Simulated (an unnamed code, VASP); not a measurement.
# Cross-check of Sb2Au between VASP and the unnamed code

One calculation is typed for both programs; each brings its own data sets and cutoff. How far apart do they land? The cell comes out of the VASP series on this material, whose earlier steps may have relaxed, scaled or displaced it; both programs get it as it stands.

Method: plane waves, with VASP 6.6.1 beside it; band structure at PBE, spin-orbit coupling, in the unnamed code.

**1. Starting point**

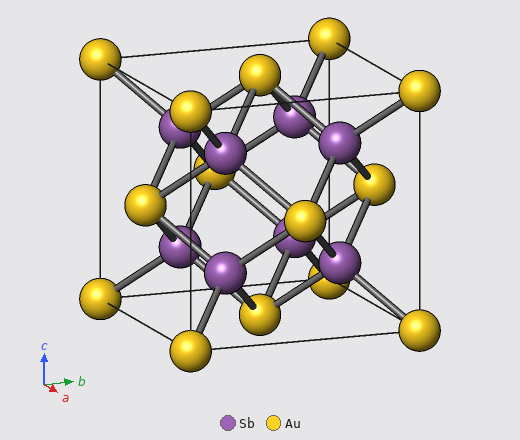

Start, viewed slightly off an axis; antimony purple, gold yellow. This picture shows the conventional cell, with its axes. Some periodic images of atoms are drawn too.

**2. The unnamed code: band structure, PBE, spin-orbit coupling**

The unnamed code runs on its fully relativistic PAW (standard-fr) files.

The same path points are solved in both programs, so levels can be compared one by one.

Input file input.yaml:

```yaml
crystal:
  lattice:
    - [0.0, 3.328, 3.328]
    - [3.328, 0.0, 3.328]
    - [3.328, 3.328, 0.0]
  atoms:
    - { symbol: Sb, position: [0.25, 0.25, 0.25] }
    - { symbol: Sb, position: [0.75, 0.75, 0.75] }
    - { symbol: Au, position: [0.0, 0.0, 0.0] }
hamiltonian:
  xc: pbe
  pseudopotentials: { kind: paw_fr }
magnetization:
  noncollinear: true
  spin_orbit: true
kpoints:
  mp_grid: { grid: [8, 8, 8] }
  band_path:
    path:
      - [0.0, 0.0, 0.0]
      - [0.16667, 0.0, 0.16667]
      - [0.33333, 0.0, 0.33333]
      - [0.5, 0.0, 0.5]
      - [0.5, 0.08333, 0.58333]
      - [0.5, 0.18333, 0.68333]
      - [0.5, 0.25, 0.75]
      - [0.45, 0.3, 0.75]
      - [0.40833, 0.34167, 0.75]
      - [0.35, 0.35, 0.7]
      - [0.225, 0.225, 0.45]
      - [0.075, 0.075, 0.15]
      - [0.03333, 0.03333, 0.03333]
      - [0.23333, 0.23333, 0.23333]
      - [0.4, 0.4, 0.4]
      - [0.51667, 0.46667, 0.51667]
      - [0.55833, 0.38333, 0.55833]
      - [0.60833, 0.28333, 0.60833]
      - [0.60833, 0.25, 0.64167]
      - [0.55833, 0.25, 0.69167]
      - [0.51667, 0.25, 0.73333]
      - [0.5, 0.3, 0.7]
      - [0.5, 0.38333, 0.61667]
      - [0.5, 0.48333, 0.51667]
      - [0.475, 0.475, 0.55]
      - [0.425, 0.425, 0.65]
      - [0.38333, 0.38333, 0.73333]
      - [0.59167, 0.18333, 0.59167]
      - [0.55, 0.1, 0.55]
      - [0.5, 0.0, 0.5]
    npoints: 1
scf:
  occupations: { method: gaussian, width: 0.02 }
  n_extra_bands: 14
output:
  forces: true
  stress: true
  eigenvalues: true
```

The run is started by

```console
$ dft run input.yaml --threads 2 --pin off --max-ram 4608MiB --backend cpu --events-out ev --progress --plain --runs-dir out
```

Numbers of over 12 decimals in the logs are rounded to 6 here.

Log:

```text
scf.n_extra_bands = 14 over 49 filled bands (N_el = 49.0): the run solves 63 bands
Engine: dft, aarch64-unknown-linux-gnu
Pseudopotentials: kind: paw_fr
Pseudopotential: Sb, paw_fr, valence charge 15, recommended cutoff 420 eV (normal), Sb.paw#standard-fr
Pseudopotential: Au, paw_fr, valence charge 19, recommended cutoff 420 eV (normal), Au.paw#standard-fr
Functional definition: PBE
  parameter kappa = 0.804
  parameter beta = 0.066725
  exchange = pbe_x(kappa = kappa, mu = beta*pi^2/3)
  correlation = pbe_c(beta = beta)
non-collinear run that drives no moment, with spin-orbit: no starting moment large enough to seed its density (crystal.atoms[].spin), no starting occupations that ask for one, no magnetisation constraint and no magnetic field, so the semilocal B_xc is pinned to zero
Crystal: 3 atoms, lattice volume = 73.719 Å³
Basis set: ecut = 420 eV, 1459 PW (Γ), exchange–correlation on 64×64×64 points (8 copies of the dense FFT grid, shifted against one another)
Bands: 63, of which v1, the nominal top of the filled ones, is band 49 counted from 1 (48 counted from 0)
Symmetry: 48 space group operations + 48 with time reversal
Magnetic group: BNS 225.117 (UNI 1619), of the structure as read, at distance tolerance 4.2e-5 Å
k-points: 29 of 512
Projection manifold: j_resolved (fully-relativistic pseudo-atomic orbitals)
Non-local potential: Sb, projectors of the file, l = 0: 2, l = 1: 4, l = 2: 4, l = 3: 4
Non-local potential: Au, projectors of the file, l = 0: 3, l = 1: 4, l = 2: 4, l = 3: 2
PAW form: soft (Blöchl's): semilocal exchange-correlation on the pseudo side does not see the compensation charge
PAW one-centre angular grid: Sb, 590 points (default); XC on 96 Gauss nodes
PAW one-centre angular grid: Au, 590 points (default); XC on 64 Gauss nodes
Initial density: superposition of atomic densities (chi_scale 0.1, normalization cell, long waves kept (reshape's long-wave potential 0.00 eV rms))
Initial wavefunctions: pseudopotential atomic-orbital guess
Functional: x = pbe(κ = 0.804, μ = 0.219515), c = pbe(β = 0.066725)
SCF iter   1: F=—  HF=-26163.833488 eV  |F-HF|=—  |Δ(HF+E_count)|=         —  Δρ=1.25e-1  dr2=1.99e1  dr2_m=0.00e0 (ungated)  ethr=3.10e-3  |M|=0.00e0 ∫|m|=0.00e0 μB  |m|>n=0.0e0 m-floor=0.0e0 τ_xc=0.0e0  β_m=0.30  ⟨swp⟩=7.7  Hψ=8854  notcnv=0  defer=66
preconditioner: auto → none  [insulator: Δε(μ)=0.276 eV  Ē_g=8.994 eV  σ=0.020 eV  W_gap=0.52  n_scr=14 (ndim 8)  ℏωp=19.8 eV  f_vac=0.028  D(μ)=2.46/eV (n_scr^D=14)  ε∞_Penn≈5.9]
SCF iter   2: F=—  HF=-26160.855954 eV  |F-HF|=—  |Δ(HF+E_count)|=    2.98e0  Δρ=4.46e-2  dr2=2.28e0  dr2_m=0.00e0 (ungated)  ethr=3.10e-3  |M|=0.00e0 ∫|m|=0.00e0 μB  |m|>n=0.0e0 m-floor=0.0e0 τ_xc=0.0e0  β_m=0.26  ⟨swp⟩=3.9  Hψ=4420  notcnv=0  defer=219
SCF iter   3: F=—  HF=-26160.279989 eV  |F-HF|=—  |Δ(HF+E_count)|=   5.76e-1  Δρ=1.42e-2  dr2=1.51e-1  dr2_m=0.00e0 (ungated)  ethr=3.10e-3  |M|=0.00e0 ∫|m|=0.00e0 μB  |m|>n=0.0e0 m-floor=0.0e0 τ_xc=0.0e0  β_m=0.59  ⟨swp⟩=2.0  Hψ=2797  notcnv=0  defer=215
SCF iter   4: F=—  HF=-26160.305038 eV  |F-HF|=—  |Δ(HF+E_count)|=   2.50e-2  Δρ=1.34e-2  dr2=2.65e-1  dr2_m=0.00e0 (ungated)  ethr=3.07e-4  |M|=0.00e0 ∫|m|=0.00e0 μB  |m|>n=0.0e0 m-floor=0.0e0 τ_xc=0.0e0  β_m=0.59  ⟨swp⟩=3.0  Hψ=3754  notcnv=0  defer=217
SCF iter   5: F=—  HF=-26160.252952 eV  |F-HF|=—  |Δ(HF+E_count)|=   5.21e-2  Δρ=4.43e-3  dr2=3.15e-2  dr2_m=0.00e0 (ungated)  ethr=3.07e-4  |M|=0.00e0 ∫|m|=0.00e0 μB  |m|>n=0.0e0 m-floor=0.0e0 τ_xc=0.0e0  β_m=0.80  ⟨swp⟩=2.1  Hψ=2319  notcnv=0  defer=213
SCF iter   6: F=—  HF=-26160.245395 eV  |F-HF|=—  |Δ(HF+E_count)|=   7.56e-3  Δρ=5.52e-4  dr2=3.71e-4  dr2_m=0.00e0 (ungated)  ethr=6.43e-5  |M|=0.00e0 ∫|m|=0.00e0 μB  |m|>n=0.0e0 m-floor=0.0e0 τ_xc=0.0e0  β_m=0.71  ⟨swp⟩=2.2  Hψ=2441  notcnv=0  defer=213
SCF iter   7: F=—  HF=-26160.245335 eV  |F-HF|=—  |Δ(HF+E_count)|=   5.96e-5  Δρ=1.49e-4  dr2=2.92e-5  dr2_m=0.00e0 (ungated)  ethr=7.57e-7  |M|=0.00e0 ∫|m|=0.00e0 μB  |m|>n=0.0e0 m-floor=0.0e0 τ_xc=0.0e0  β_m=0.71  ⟨swp⟩=2.1  Hψ=2278  notcnv=0  defer=213
SCF iter   8: F=—  HF=-26160.245396 eV  |F-HF|=—  |Δ(HF+E_count)|=   6.11e-5  Δρ=1.52e-5  dr2=6.32e-8  dr2_m=0.00e0 (ungated)  ethr=2.04e-10  |M|=0.00e0 ∫|m|=0.00e0 μB  |m|>n=0.0e0 m-floor=0.0e0 τ_xc=0.0e0  β_m=0.75  ⟨swp⟩=12.1  Hψ=11188  notcnv=0
SCF iter   9: F=-26160.245396 eV  HF=-26160.245396 eV  |F-HF|=7.41e-9  |Δ(HF+E_count)|=  8.59e-10  Δρ=2.93e-6  dr2=9.01e-9  dr2_m=0.00e0 (ungated)  ethr=1.29e-10  |M|=0.00e0 ∫|m|=0.00e0 μB  |m|>n=0.0e0 m-floor=0.0e0 τ_xc=0.0e0  ⟨swp⟩=2.0  Hψ=5971  notcnv=0
SCF 1 converged in 9 iterations: F = -26160.245396 eV  dr2 = 9.01e-9
  greatest PAW one-centre occupation: 1.000 electrons in one spin orbital (limit 2), on the Au atom at site 2 (counted from 0), in its partial waves of l = 0
NSCF: frozen V_eff on 30 k-points
SCF converged after 9 iterations
Magnetization: |M| = 0.0000 μB,  M = (+0.0000, +0.0000, +0.0000) μB
Absolute magnetization: 0.0000 μB (∫|m|)
  site 0: m = (+0.0000, +0.0000, +0.0000) μB, |m| = 0.0000 μB  (R = 1.19 Å)
  site 1: m = (+0.0000, +0.0000, +0.0000) μB, |m| = 0.0000 μB  (R = 1.19 Å)
  site 2: m = (+0.0000, +0.0000, +0.0000) μB, |m| = 0.0000 μB  (R = 1.19 Å)
Free energy (F): -26160.245396 eV
Harris-Foulkes:  -26160.245396 eV  (|F-HF|=7.41e-9)
Internal energy: -26160.245285 eV  (E = F + TS)
E sigma→0 (E₀):  -26160.245341 eV
Entropy (-TS):   -0.000111 eV (-0.037 meV/atom)
Fermi energy:    13.789726 eV
--- Per-component energies (eV) ---
  E_band       = -609.134621
  E_kinetic    = 1021.630851
  E_local      = -5452.966619  (includes V_loc(G=0)·N_el)
  E_nonlocal   = 783.142469
  E_hartree    = 2425.305633
  E_xc         = -508.002397
  E_vxc        = -471.553834  (∫ρ·V_xc dr)
  E_paw        = -18887.883642  (= ΣΔE_a)
  E_vpaw       = -1339.992833  (= ΣTr[D̂ρ^β])
  E_aug_tail   = 0.001305  (compensation charges beyond the density's cutoff)
  E_ewald      = -5541.472885
  E_smearing   = -0.000111  (= −TS)
  E_closure    = 0.000000  (closes the sum)
  Σ components = -26160.245396   (vs F -26160.245396, Δ=0.00e0)
--- Forces (eV/Å), atoms counted from 1 ---
  atom   1  Sb    -0.00000000    -0.00000000    -0.00000000
  atom   2  Sb     0.00000000    -0.00000000     0.00000000
  atom   3  Au     0.00000000     0.00000000    -0.00000000
  max |Σ_I F_I| component: 4.29e-17 eV/Å
--- Stress (GPa, compression-positive) ---
        8.818453      -0.000000       0.000000
       -0.000000       8.818453       0.000000
       -0.000000      -0.000000       8.818453
  P = ⅓ Tr σ = 8.8185 GPa (88.185 kbar)
--- Band table (eV; the first three rows and the last of 29) ---
  k-point 0: bands = [... 45 lower, 13.4087, 13.5027, 13.5027, 13.5027, 13.5027, 14.6605, 14.6605, 14.6605, ... 10 higher]
  k-point 1: bands = [... 45 lower, 12.8063, 13.1420, 13.1420, 13.8744, 13.8744, 14.2021, 14.2021, 14.5681, ... 10 higher]
  k-point 2: bands = [... 45 lower, 11.9497, 12.4700, 12.4700, 13.3599, 13.3599, 14.1228, 14.1228, 14.2635, ... 10 higher]
  k-point 28: bands = [... 45 lower, 9.7957, 13.0638, 13.0638, 13.0854, 13.0854, 15.8023, 15.8023, 17.0092, ... 10 higher]
```

The job ended after 42 s (2 threads of Arm Neoverse V1, shared host; peak memory 0.73 GiB).

The column dr2 measures how far the density is from self-consistency, as an energy; F and HF (Harris–Foulkes) agree once it is small.

**3. VASP: band structure, PBE, spin-orbit coupling**

The same cell, functional, mesh and smearing now go to VASP, with its own data sets and cutoff.

Lines of VASP's logs that name or quote its potential files are left out.

Input file INCAR:

```
SYSTEM = Sb2Au
PREC = Accurate
ENCUT = 400
EDIFF = 1E-06
NELM = 100
ISMEAR = 0
SIGMA = 0.02
LREAL = .FALSE.
ALGO = Normal
GGA = PE
LNONCOLLINEAR = .TRUE.
MAGMOM = 0 0 0 0 0 0 0 0 0
NBANDS = 32
GGA_COMPAT = .FALSE.
LASPH = .TRUE.
LSORBIT = .TRUE.
LMAXMIX = 4
LORBIT = 11
LWAVE = .FALSE.
LCHARG = .FALSE.
KPAR = 4
ISIF = 2
```

Input file POSCAR:

```
Sb2Au
1.0
    0.0000000000      3.3280000000      3.3280000000
    3.3280000000      0.0000000000      3.3280000000
    3.3280000000      3.3280000000      0.0000000000
Sb Au
2 1
Direct
    0.2500000000      0.2500000000      0.2500000000
    0.7500000000      0.7500000000      0.7500000000
    0.0000000000      0.0000000000      0.0000000000
```

Input file KPOINTS:

```
Automatic mesh
0
Gamma
8 8 8
0 0 0
```

Input file KPOINTS_OPT:

```
Line mode
16
Line-mode
Reciprocal
  0.00000000   0.00000000   0.00000000 GAMMA
  0.50000000   0.00000000   0.50000000 X

  0.50000000   0.00000000   0.50000000 X
  0.50000000   0.25000000   0.75000000 W

  0.50000000   0.25000000   0.75000000 W
  0.37500000   0.37500000   0.75000000 K

  0.37500000   0.37500000   0.75000000 K
  0.00000000   0.00000000   0.00000000 GAMMA

  0.00000000   0.00000000   0.00000000 GAMMA
  0.50000000   0.50000000   0.50000000 L

  0.50000000   0.50000000   0.50000000 L
  0.62500000   0.25000000   0.62500000 U

  0.62500000   0.25000000   0.62500000 U
  0.50000000   0.25000000   0.75000000 W

  0.50000000   0.25000000   0.75000000 W
  0.50000000   0.50000000   0.50000000 L

  0.50000000   0.50000000   0.50000000 L
  0.37500000   0.37500000   0.75000000 K

  0.62500000   0.25000000   0.62500000 U
  0.50000000   0.00000000   0.50000000 X
```

The projector-augmented-wave data sets are Sb and Au (PBE family, release 64).

The run is started by

```console
$ mpirun -np 4 vasp_ncl
```

Log:

```text
[banner, memory and clock lines left out]
running    4 mpi-ranks, on    1 nodes
 distrk:  each k-point on    1 cores,    4 groups
 distr:  one band on    1 cores,    1 groups

 POSCAR found type information on POSCAR SbAu
 POSCAR found :  2 types and       3 ions
 LDA part: xc-table for (Slater+PW92), standard interpolation
 POSCAR, INCAR and KPOINTS ok, starting setup
 FFT: planning ... GRIDC
 FFT: planning ... GRID_SOFT
 FFT: planning ... GRID
 WAVECAR not read
 entering main loop
       N       E                     dE             d eps       ncg     rms          rms(c)
DAV:   1     0.101257464817E+03    0.10126E+03   -0.70676E+03  1864   0.899E+02
DAV:   2    -0.642361734126E+01   -0.10768E+03   -0.10194E+03  2136   0.194E+02
DAV:   3    -0.121972481941E+02   -0.57736E+01   -0.56327E+01  2272   0.462E+01
DAV:   4    -0.122721875489E+02   -0.74939E-01   -0.74808E-01  2064   0.572E+00
DAV:   5    -0.122732065537E+02   -0.10190E-02   -0.10190E-02  2264   0.740E-01    0.962E+00
DAV:   6    -0.116443978575E+02    0.62881E+00   -0.36222E+00  2008   0.204E+01    0.810E+00
DAV:   7    -0.115886496085E+02    0.55748E-01   -0.30804E-01  1920   0.565E+00    0.459E+00
DAV:   8    -0.115758711176E+02    0.12778E-01   -0.52614E-02  2080   0.183E+00    0.173E+00
DAV:   9    -0.115728697964E+02    0.30013E-02   -0.79888E-03  2056   0.932E-01    0.203E-01
DAV:  10    -0.115723263101E+02    0.54349E-03   -0.22994E-03  2104   0.471E-01    0.115E-01
DAV:  11    -0.115723885318E+02   -0.62222E-04   -0.33663E-04  2008   0.110E-01    0.792E-02
DAV:  12    -0.115723846386E+02    0.38931E-05   -0.20130E-05  2216   0.436E-02    0.301E-02
DAV:  13    -0.115723855927E+02   -0.95404E-06   -0.16733E-06  1864   0.888E-03
   1 F= -.11572386E+02 E0= -.11572344E+02  d E =-.834717E-04  mag=     0.0000    -0.0000     0.0000
 Start KPOINTS_OPT (optional k-point list driver)
k-point batch [1-29\160]
       N       E                     dE             ncg
DAV:   1     0.518702688717E+04   -0.58406E+04     1856
DAV:   2     0.205284916502E+04   -0.31342E+04     2128
DAV:   3     0.190241366300E+04   -0.15044E+03     2312
DAV:   4     0.190013462958E+04   -0.22790E+01     2136
DAV:   5     0.190009137478E+04   -0.43255E-01     2368
DAV:   6     0.190009051402E+04   -0.86076E-03     2168
DAV:   7     0.190009048294E+04   -0.31080E-04     2392
DAV:   8     0.190009048207E+04   -0.86791E-06     1672
[...]
k-point batch [146-160\160]
       N       E                     dE             ncg
DAV:   1     0.961531942702E+04   -0.56098E+04      960
DAV:   2     0.800557846889E+04   -0.16097E+04     1128
DAV:   3     0.794404891814E+04   -0.61530E+02     1192
DAV:   4     0.794341981640E+04   -0.62910E+00     1112
DAV:   5     0.794340804831E+04   -0.11768E-01     1248
DAV:   6     0.794340773643E+04   -0.31188E-03     1120
DAV:   7     0.794340772478E+04   -0.11651E-04     1240
DAV:   8     0.794340772435E+04   -0.43228E-06      896
```

(Part 1 of 2 ends here.)

[Lines on the potential files, build, host, timing and source positions are cut from VASP's logs without a mark.]

[Logs are printed without paths, hosts, clocks, repeated set-up lines and the standing remarks that a program may print on its own settings, such as how far it seeks lower states.]

[Hosts, paths, dates, database ids (printed as entryN), source tags and the programs' standing remarks are cut or masked in the printed files.]
